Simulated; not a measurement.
## Ti₆HO₁₂F: geometry relaxation (part 1 of 4)

Ti₆HO₁₂F (slab, 20 atoms in the cell), computed with DFT r2SCAN-D3(BJ), scalar-relativistic, plane waves, PAW, PAW set soft_1, no spin polarisation.

The structure derives from an entry of the Crystallography Open Database. The input holds or restrains some coordinates. It belongs to a series of runs on one base structure; here: end point B relaxed. Figures and captions count atoms from 1; the log counts them from 0 in places.

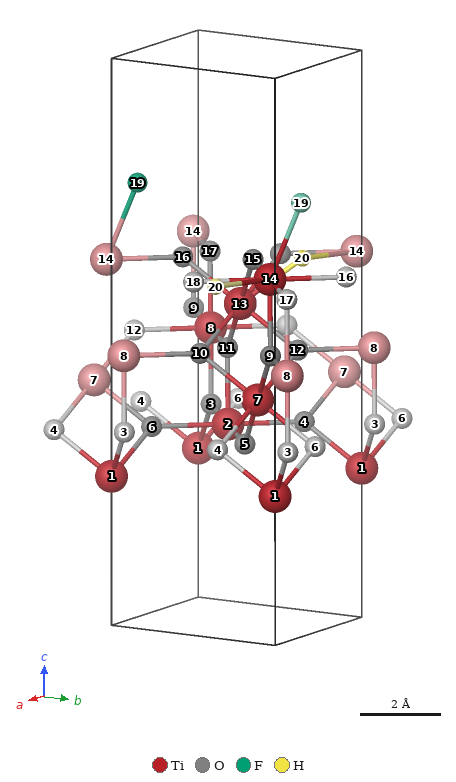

Fig. 1: The structure as given in the input (ball-and-stick view of the cell of the calculation, with the vacuum cut short, seen slightly off an axis; neighbours outside the cell are drawn fainter; atoms are numbered from 1 in the order of the input). An atom can appear more than once, as a periodic image.

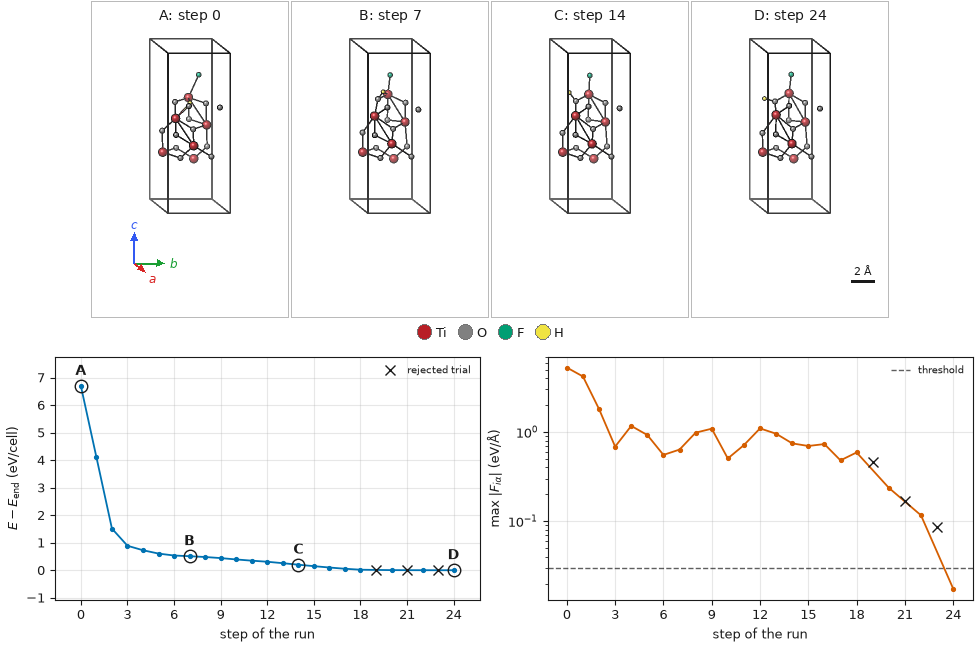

Fig. 2: Frames of the restrained relaxation (ball-and-stick view of the cell of the calculation, with the vacuum cut short (origin shifted), seen slightly off an axis) above the curves, on which the letters mark them (the first geometry is step 0 here and step 1 in the log).

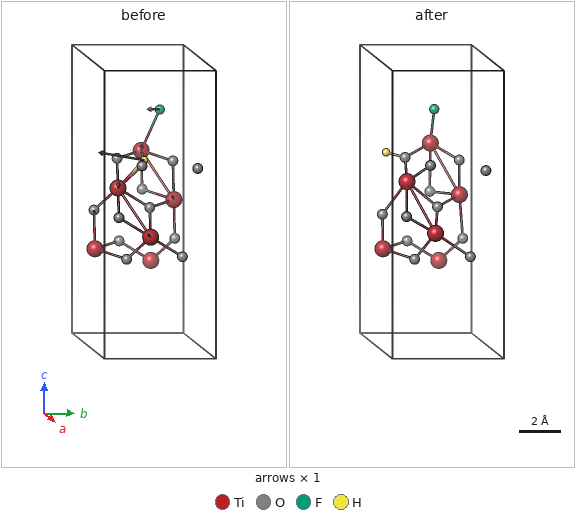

Fig. 3: Before (left) and after (right) the restrained relaxation, at one scale (ball-and-stick view of the cell of the calculation, with the vacuum cut short (origin shifted), seen slightly off an axis). The black arrows give the displacements, at true length. The largest move is that of H20, 2.48 Å. Largest moves by element: H 2.48 Å, F 0.68 Å, Ti 0.37 Å, O 0.21 Å. The cell stays as it was. Distances before and after: O18–H20 1.485 → 0.977 Å, Ti13–H20 1.965 → 2.446 Å, Ti14–F19 2.230 → 1.767 Å, O9–Ti14 1.947 → 2.407 Å. New near contacts form: O18–H20 (1.49 → 0.98 Å). Among the angles that change: Ti7–O9–Ti8 130.6° → 150.7°, Ti8–O11–Ti13 130.6° → 110.5°, Ti13–O15–Ti14 130.6° → 146.3°. After 24 geometry steps the energy has fallen by 6.692 eV per cell of the calculation. Largest force component left free by the constraints: 5.3 eV/Å at the start, 0.018 eV/Å at the end. The line search rejected the trial steps at points 19, 21, 23 (counted from 0) and went back. (Atoms are counted from 1 in the order of the input.)

The input and output of the run follow.

### Input file
```yaml
crystal:
  lattice:
    - [5.462098, 0.0, 0.0]
    - [1.601256, 5.222116, 0.0]
    - [0.0, 0.0, 18.70654]
  atoms:
    - { symbol: Ti, position: [0.0, 0.0, 0.05345724] }
    - { symbol: Ti, position: [0.38665045, 0.38665048, 0.11189885] }
    - { symbol: O, position: [0.16669171, 0.16669172, 0.12474665] }
    - { symbol: O, position: [0.08169042, 0.69161049, 0.11189885] }
    - { symbol: O, position: [0.60660919, 0.60660925, 0.09905105] }
    - { symbol: O, position: [0.69161048, 0.08169048, 0.11189885] }
    - { symbol: Ti, position: [0.7733009, 0.77330097, 0.17034046] }
    - { symbol: Ti, position: [0.15995142, 0.15995143, 0.22878207] }
    - { symbol: O, position: [0.9399926, 0.93999269, 0.24162988] }
    - { symbol: O, position: [0.8549914, 0.46491144, 0.22878207] }
    - { symbol: O, position: [0.37991016, 0.3799102, 0.21593427] }
    - { symbol: O, position: [0.46491136, 0.85499144, 0.22878207] }
    - { symbol: Ti, position: [0.54660187, 0.54660192, 0.28722368] }
    - { symbol: Ti, position: [0.93325232, 0.9332524, 0.34566529] }
    - { symbol: O, position: [0.71329357, 0.71329364, 0.3585131] }
    - { symbol: O, position: [0.62829237, 0.23821239, 0.34566529] }
    - { symbol: O, position: [0.15321113, 0.15321115, 0.33281749] }
    - { symbol: O, position: [0.23821233, 0.62829239, 0.34566529] }
    - { symbol: F, position: [0.90491864, 0.10822531, 0.45420156] }
    - { symbol: H, position: [1.36823909, -0.16840095, 0.34995994] }
basis:
  ecutwfc: 500.0
kpoints:
  mp_grid: { grid: [2, 2, 1] }
hamiltonian:
  xc: r2scan
  dispersion: d3bj
  pseudopotentials: { kind: paw, paw: { folder: soft_1 } }
scf:
  occupations: { method: gaussian, width: 0.05 }
  lower_state_search: "off"
relax:
  f_tol: 0.03
  max_steps: 60
  adjacent_minimum: "off"
  constraints: [{ sites: [0, 1, 2, 3, 4, 5] }]
```

Launch command:
```bash
dft run input.yaml --threads 4 --pin off --max-ram 10240MiB --backend cpu --events-out ev --progress --plain --runs-dir out
```

### Output
```
Warning: the engine holds no damping parameters fitted to this dispersion correction and functional, so the run takes those fitted to r2scan beside the three-body term, which d3bj leaves out (hamiltonian.dispersion, under Limitations)
Engine: dft, aarch64-unknown-linux-gnu
Pseudopotentials: kind: paw
Pseudopotential: Ti, paw, valence charge 12, recommended cutoff 500 eV (meta_gga), [file]
Pseudopotential: O, paw, valence charge 6, recommended cutoff 500 eV (meta_gga), [file]
Pseudopotential: F, paw, valence charge 7, recommended cutoff 500 eV (meta_gga), [file]
Pseudopotential: H, paw, valence charge 1, recommended cutoff 500 eV (meta_gga), [file]
Functional definition: r2SCAN
  parameter k0 = 0.174
  parameter k1 = 0.065
  parameter a1 = 4.9479
  exchange = r2scan_x(k0 = k0, k1 = k1, a1 = a1)
  correlation = r2scan_c
Crystal: 20 atoms, lattice volume = 533.580 Å³
Basis set: ecut = 500 eV, 13511 PW (Γ), exchange–correlation on 160×160×576 points (64 copies of the dense FFT grid, shifted against one another)
Bands: 96, of which v1, the nominal top of the filled ones, is band 76 counted from 1 (75 counted from 0)
Symmetry: 1 space group operations
Space group: P1 (ITA 1), of the structure as read, at distance tolerance 8.1e-5 Å
k-points: 4
Non-local potential: Ti, projectors of the file, l = 0: 3, l = 1: 2, l = 2: 3, l = 3: 1
Non-local potential: O, projectors of the file, l = 0: 2, l = 1: 2, l = 2: 1
Non-local potential: F, projectors of the file, l = 0: 2, l = 1: 2, l = 2: 1
Non-local potential: H, projectors of the file, l = 0: 2, l = 1: 1
PAW form: soft (Blöchl's): semilocal exchange-correlation on the pseudo side does not see the compensation charge
PAW frozen core: Ti, regenerated for the run's functional (the file was generated under x = pbe(κ = 0.804, μ = 0.2195149727645171), c = pbe(β = 0.06672455060314922))
PAW frozen core: O, regenerated for the run's functional (the file was generated under x = pbe(κ = 0.804, μ = 0.2195149727645171), c = pbe(β = 0.06672455060314922))
PAW frozen core: F, regenerated for the run's functional (the file was generated under x = pbe(κ = 0.804, μ = 0.2195149727645171), c = pbe(β = 0.06672455060314922))
PAW one-centre angular grid: Ti, 590 points (default); XC on 160 Gauss nodes
PAW one-centre angular grid: O, 302 points (default); XC on 160 Gauss nodes
PAW one-centre angular grid: F, 302 points (default); XC on 160 Gauss nodes
PAW one-centre angular grid: H, 302 points (default); XC on 160 Gauss nodes
Initial density: superposition of atomic densities (neutral atoms: chi_scale 0, normalization atom)
Initial wavefunctions: pseudopotential atomic-orbital guess
Functional: x = r2scan, c = r2scan; τ floored in thin density (d = 2e-4 eV/Å³)
SCF iter   1: F=-22568.435283 eV  HF=-22728.396540 eV  |F-HF|=1.60e2  |Δ(HF+E_count)|=         —  Δρ=1.52e-1  dr2=1.82e2  dr2_τ=8.63e0  ethr=3.10e-3  ⟨swp⟩=6.0  Hψ=1409  notcnv=0
preconditioner: auto → Resta (q_TF=auto, 2.213 Å⁻¹)  ε∞=2.4  [insulator: Δε(μ)=5.616 eV  Ē_g=13.662 eV  σ=0.050 eV  W_gap=1.00  n_scr=92 (ndim 8)  ℏωp=16.4 eV  f_vac=0.530  D(μ)=0.00/eV (n_scr^D=0)  ε∞_Penn≈2.4  vacuum switching on, ρ_ref=1.4e-2 e/Å³]
SCF iter   2: F=-18477.833632 eV  HF=-22793.415774 eV  |F-HF|=4.32e3  |Δ(HF+E_count)|=    6.50e1  Δρ=4.00e-1  dr2=4.40e3  dr2_τ=5.97e1  ethr=3.10e-3  ⟨swp⟩=6.0  Hψ=1172  notcnv=0  defer=54  recentre
preconditioner: auto → LDOS  [metal: Δε(μ)=0.026 eV  Ē_g=9.531 eV  σ=0.050 eV  W_gap=0.28  n_scr=92 (ndim 8)  ℏωp=16.4 eV  f_vac=0.547  D(μ)=13.09/eV (n_scr^D=84)  β→1.0]
SCF iter   3: F=-22605.211916 eV  HF=-22711.908318 eV  |F-HF|=1.07e2  |Δ(HF+E_count)|=    8.15e1  Δρ=1.10e-1  dr2=1.19e2  dr2_τ=1.23e0  ethr=3.10e-3  ⟨swp⟩=6.2  Hψ=1037  notcnv=0  defer=51
SCF iter   4: F=-22635.732908 eV  HF=-22699.561159 eV  |F-HF|=6.38e1  |Δ(HF+E_count)|=    1.23e1  Δρ=6.10e-2  dr2=6.80e1  dr2_τ=6.59e-1  ethr=3.10e-3  ⟨swp⟩=4.0  Hψ=823  notcnv=0  defer=16
automatic band count: iteration 4 solves 88 bands in place of 96: the levels show a gap, and the empty bands left out lie too high to hold charge; the band table lists the bands solved (type scf.n_extra_bands for more)
SCF iter   5: F=-22654.251021 eV  HF=-22694.096196 eV  |F-HF|=3.98e1  |Δ(HF+E_count)|=    5.46e0  Δρ=3.56e-2  dr2=4.09e1  dr2_τ=3.65e-1  ethr=3.10e-3  ⟨swp⟩=4.0  Hψ=675  notcnv=0  defer=27
SCF iter   6: F=-22661.580650 eV  HF=-22692.127875 eV  |F-HF|=3.05e1  |Δ(HF+E_count)|=    1.97e0  Δρ=3.57e-2  dr2=3.14e1  dr2_τ=3.85e-1  ethr=3.10e-3  ⟨swp⟩=5.0  Hψ=968  notcnv=0  defer=31
SCF iter   7: F=-22679.988630 eV  HF=-22690.326463 eV  |F-HF|=1.03e1  |Δ(HF+E_count)|=    1.80e0  Δρ=2.42e-2  dr2=1.08e1  dr2_τ=1.54e-1  ethr=3.10e-3  ⟨swp⟩=3.0  Hψ=514  notcnv=0  defer=31
SCF iter   8: F=-22686.639343 eV  HF=-22689.901930 eV  |F-HF|=3.26e0  |Δ(HF+E_count)|=   4.25e-1  Δρ=1.99e-2  dr2=3.85e0  dr2_τ=6.10e-2  ethr=3.10e-3  ⟨swp⟩=4.0  Hψ=470  notcnv=0  defer=22
SCF iter   9: F=-22685.406187 eV  HF=-22689.607536 eV  |F-HF|=4.20e0  |Δ(HF+E_count)|=   2.94e-1  Δρ=1.37e-2  dr2=4.40e0  dr2_τ=6.84e-2  ethr=2.53e-3  ⟨swp⟩=4.0  Hψ=394  notcnv=0  defer=22
SCF iter  10: F=-22397.653692 eV  HF=-22691.830239 eV  |F-HF|=2.94e2  |Δ(HF+E_count)|=    2.22e0  Δρ=1.33e-1  dr2=3.05e2  dr2_τ=4.26e0  ethr=2.53e-3  ⟨swp⟩=4.0  Hψ=554  notcnv=0  defer=16  recentre
SCF iter  11: F=-22674.893381 eV  HF=-22689.657808 eV  |F-HF|=1.48e1  |Δ(HF+E_count)|=    2.17e0  Δρ=2.88e-2  dr2=1.57e1  dr2_τ=2.04e-1  ethr=2.53e-3  ⟨swp⟩=4.8  Hψ=883  notcnv=0  defer=22
automatic band count: iteration 11 solves 96 bands in place of 88: the levels no longer show a gap clear of their residuals, so the SCF keeps every band
SCF iter  12: F=-22683.773701 eV  HF=-22689.724015 eV  |F-HF|=5.95e0  |Δ(HF+E_count)|=   6.62e-2  Δρ=1.90e-2  dr2=6.21e0  dr2_τ=1.48e-1  ethr=2.53e-3  ⟨swp⟩=2.0  Hψ=468  notcnv=0  defer=41
SCF iter  13: F=-22684.523020 eV  HF=-22689.671259 eV  |F-HF|=5.15e0  |Δ(HF+E_count)|=   5.28e-2  Δρ=1.68e-2  dr2=5.34e0  dr2_τ=3.13e-2  ethr=2.53e-3  ⟨swp⟩=1.8  Hψ=362  notcnv=0  defer=41
SCF iter  14: F=-22685.538540 eV  HF=-22689.629476 eV  |F-HF|=4.09e0  |Δ(HF+E_count)|=   4.18e-2  Δρ=1.57e-2  dr2=4.24e0  dr2_τ=4.00e-2  ethr=2.53e-3  ⟨swp⟩=1.0  Hψ=355  notcnv=0  defer=41
SCF iter  15: F=-22688.762852 eV  HF=-22689.535915 eV  |F-HF|=7.73e-1  |Δ(HF+E_count)|=   9.36e-2  Δρ=1.06e-2  dr2=8.55e-1  dr2_τ=1.89e-2  ethr=2.53e-3  ⟨swp⟩=1.0  Hψ=355  notcnv=0  defer=41
SCF iter  16: F=-22689.064089 eV  HF=-22689.491160 eV  |F-HF|=4.27e-1  |Δ(HF+E_count)|=   4.48e-2  Δρ=8.43e-3  dr2=4.91e-1  dr2_τ=1.16e-2  ethr=5.63e-4  ⟨swp⟩=1.8  Hψ=480  notcnv=0  defer=46
SCF iter  17: F=-22688.410429 eV  HF=-22689.503212 eV  |F-HF|=1.09e0  |Δ(HF+E_count)|=   1.21e-2  Δρ=9.11e-3  dr2=1.14e0  dr2_τ=1.74e-2  ethr=3.23e-4  ⟨swp⟩=2.0  Hψ=454  notcnv=0  defer=47  recentre
SCF iter  18: F=-22689.214830 eV  HF=-22689.475125 eV  |F-HF|=2.60e-1  |Δ(HF+E_count)|=   2.81e-2  Δρ=6.83e-3  dr2=3.03e-1  dr2_τ=4.92e-3  ethr=3.23e-4  ⟨swp⟩=2.0  Hψ=378  notcnv=0  defer=47
SCF iter  19: F=-22687.337587 eV  HF=-22689.469195 eV  |F-HF|=2.13e0  |Δ(HF+E_count)|=   5.93e-3  Δρ=1.36e-2  dr2=2.29e0  dr2_τ=3.22e-2  ethr=1.99e-4  ⟨swp⟩=2.0  Hψ=442  notcnv=0  defer=49  recentre
SCF iter  20: F=-22688.960871 eV  HF=-22689.458651 eV  |F-HF|=4.98e-1  |Δ(HF+E_count)|=   1.05e-2  Δρ=6.85e-3  dr2=5.40e-1  dr2_τ=7.65e-3  ethr=1.99e-4  ⟨swp⟩=2.0  Hψ=458  notcnv=0  defer=48
SCF iter  21: F=-22688.501006 eV  HF=-22689.459741 eV  |F-HF|=9.59e-1  |Δ(HF+E_count)|=   1.09e-3  Δρ=8.48e-3  dr2=1.02e0  dr2_τ=1.03e-2  ethr=1.99e-4  ⟨swp⟩=2.0  Hψ=419  notcnv=0  defer=48
[...]
  greatest PAW one-centre occupation: 1.000 electrons in one spin orbital (limit 2), on the Ti atom at site 12 (counted from 0), in its partial waves of l = 1
relax step   1: F+E_penalty+E_count = -22689.45388699 eV  Δ(F+E_penalty+E_count) = +0.000e0 eV  max|allowed force component| = 5.271e0 eV/Å  Δτ_max = 0.0000 Å  (29 SCF iters, dr2 threshold 2.25e-5 eV, accepted)
Initial density: handed on by an earlier stage of this run
Initial wavefunctions: those handed on with the density
preconditioner: auto → LDOS  [metal: Δε(μ)=0.004 eV  Ē_g=9.409 eV  σ=0.050 eV  W_gap=0.04  n_scr=92 (ndim 8)  ℏωp=16.4 eV  f_vac=0.564  D(μ)=11.27/eV (n_scr^D=62)  β→1.0]
relax step   2: F+E_penalty+E_count = -22692.03901353 eV  Δ(F+E_penalty+E_count) = -2.585e0 eV  max|allowed force component| = 4.188e0 eV/Å  Δτ_max = 0.1923 Å  (12 SCF iters, dr2 threshold 1.00e-4 eV, accepted)
preconditioner: auto → Resta (q_TF=auto, 2.213 Å⁻¹)  ε∞=3.8  [insulator: Δε(μ)=0.254 eV  Ē_g=9.727 eV  σ=0.050 eV  W_gap=1.00  n_scr=92 (ndim 8)  ℏωp=16.4 eV  f_vac=0.567  D(μ)=0.02/eV (n_scr^D=0)  ε∞_Penn≈3.8  vacuum switching on, ρ_ref=6.9e-3 e/Å³]
preconditioner: auto → LDOS  [insulator: Δε(μ)=0.106 eV  Ē_g=9.516 eV  σ=0.050 eV  W_gap=0.86  n_scr=92 (ndim 8)  ℏωp=16.4 eV  f_vac=0.564  D(μ)=5.02/eV (n_scr^D=18)  ε∞_Penn≈4.0  β→1.0]
relax step   3: F+E_penalty+E_count = -22694.63339604 eV  Δ(F+E_penalty+E_count) = -2.594e0 eV  max|allowed force component| = 1.806e0 eV/Å  Δτ_max = 0.1950 Å  (14 SCF iters, dr2 threshold 1.00e-4 eV, accepted)
automatic band count: iteration 1 solves 88 bands in place of 96: the levels show a gap, and the empty bands left out lie too high to hold charge; the band table lists the bands solved (type scf.n_extra_bands for more)
preconditioner: auto → LDOS  [insulator: Δε(μ)=0.100 eV  Ē_g=8.936 eV  σ=0.050 eV  W_gap=0.84  n_scr=92 (ndim 8)  ℏωp=16.4 eV  f_vac=0.566  D(μ)=4.17/eV (n_scr^D=6)  ε∞_Penn≈4.4  β→1.0]
automatic band count: iteration 5 solves 96 bands in place of 88: the levels no longer show a gap clear of their residuals, so the SCF keeps every band
  greatest PAW one-centre occupation: 1.000 electrons in one spin orbital (limit 2), on the Ti atom at site 7 (counted from 0), in its partial waves of l = 1
relax step   4: F+E_penalty+E_count = -22695.25738615 eV  Δ(F+E_penalty+E_count) = -6.240e-1 eV  max|allowed force component| = 6.855e-1 eV/Å  Δτ_max = 0.1947 Å  (11 SCF iters, dr2 threshold 1.00e-4 eV, accepted)
preconditioner: auto → LDOS  [metal: Δε(μ)=0.027 eV  Ē_g=9.754 eV  σ=0.050 eV  W_gap=0.30  n_scr=92 (ndim 8)  ℏωp=16.4 eV  f_vac=0.564  D(μ)=10.47/eV (n_scr^D=60)  β→1.0]
```

Run time: a run of the r2SCAN-D3(BJ) relaxation behind this (20 atoms in its input) needed 8.5 min of wall time on 4 threads of Arm Neoverse V1, with a peak memory of 2.1 GiB. The host was shared, so the time is rough. The program was a development build.
